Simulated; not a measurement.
# ZnO: from ε₂ to the dielectric constant ε∞

Zincite (ZnO) in the hexagonal space group P6₃mc, with a = 3.249 Å and c = 5.206 Å. The response was computed with PBEsol, for independent particles, on a mesh of 12 × 12 × 7 k-points with the bands interpolated in between, with Gaussian lines of 0.17 eV full width. The field points across the optic axis.

All transitions between bands add to the electrons' share of the dielectric constant, ε∞, each weighted by the inverse of its energy.

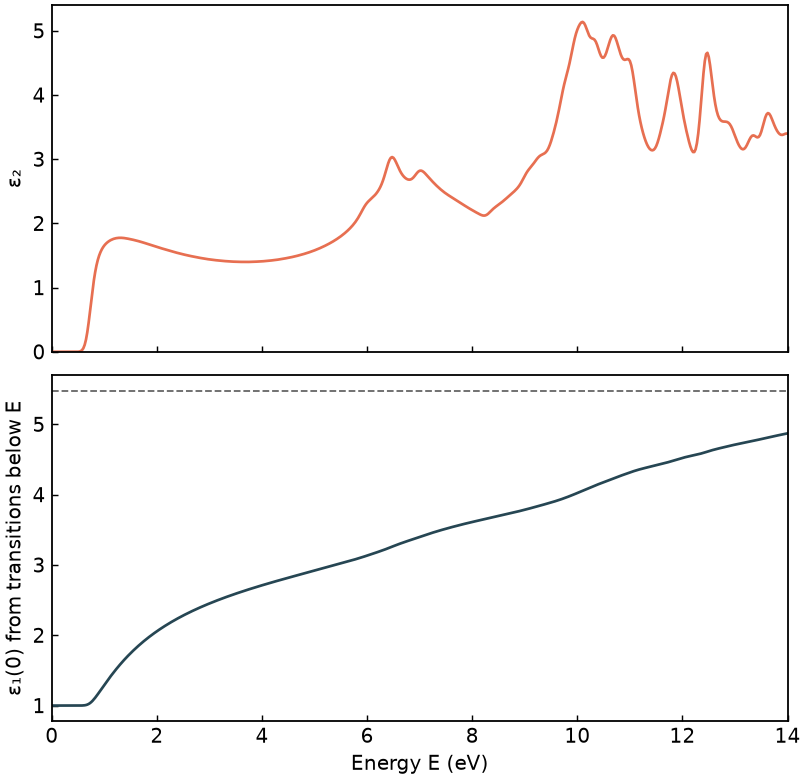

The lower curve adds up the transitions by ε₁(0) = 1 + (2/π) ∫ ε₂(E)/E dE, from zero to the energy on the axis. The dashed line marks where the run's own curve of ε₁ starts, 5.48. Half of what exceeds 1 is reached at 6.4 eV; transitions above 8 eV add 1.87. The integral ends at 4.87; the missing 0.61 belongs to transitions beyond the plot. Weighted with E instead of 1/E, the same integral counts electrons: up to 14 eV it comes to 3.3 electrons for each ZnO.

Local fields, left out here, as a rule lower ε∞. The attraction between electron and hole is left out; it would move strength to lower energies. PBEsol as a rule gives too small a gap, and with it too large a dielectric constant.

Measured cost: 32 s on 4 threads of Arm Neoverse V1, shared host (SCF, optical response and bands, PBEsol, ZnO, 4 atoms, k-mesh 8×8×5, cutoff 420 eV, dense mesh 12×12×7).
